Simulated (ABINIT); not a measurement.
# Cs: phonon dispersion

Cs, cubic, space group Im3̄m (No. 229), a = 6.157 Å. The plot shows phonons computed with PBE in ABINIT by linear response on a 4 × 4 × 4 mesh of wavevectors, at the computed lattice constants. The density of states beside it is slightly smoothed.

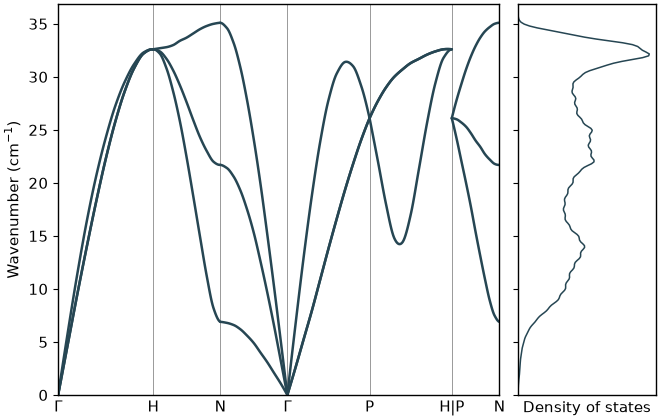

One atom in the primitive cell leaves just the three acoustic branches. The top of the dispersion is 35.1 cm⁻¹, reached at N. Half of the modes lie below 23.0 cm⁻¹, and the density of states is highest near 32.0 cm⁻¹. Along Γ–P, for example, the two lowest branches coincide: they are the transverse acoustic pair, which reaches 26.1 cm⁻¹ at P. The slopes of the acoustic branches next to Γ give speeds of sound towards H of 0.9 km/s for the two transverse waves and 1.1 km/s for the longitudinal one.

| point | frequencies (cm⁻¹) |
| --- | --- |
| Γ | 0.0 (3×) |
| H | 32.6 (3×) |
| N | 6.9, 21.7, 35.1 |
| P | 26.1 (3×) |

Wall times in the study that this comes from, which may hold more runs than are used here (ABINIT, PBE, Cs, 1 atom, k-mesh 8×8×8, cutoff 19 Ha), on shared hosts:

| run | q-mesh | hardware | wall time |
| --- | --- | --- | --- |
| single point | – | 4 MPI ranks of Intel Xeon at 2.70GHz | 12 s |
| phonons by linear response | 4×4×4 | 4 MPI ranks of Intel Xeon at 2.70GHz | 30 min |
| phonon dispersion | 4×4×4 | 1 thread of Intel Xeon at 2.70GHz | 0.71 s |

Each time is that of one step. Some steps read the files of earlier runs, which need not all be listed here.
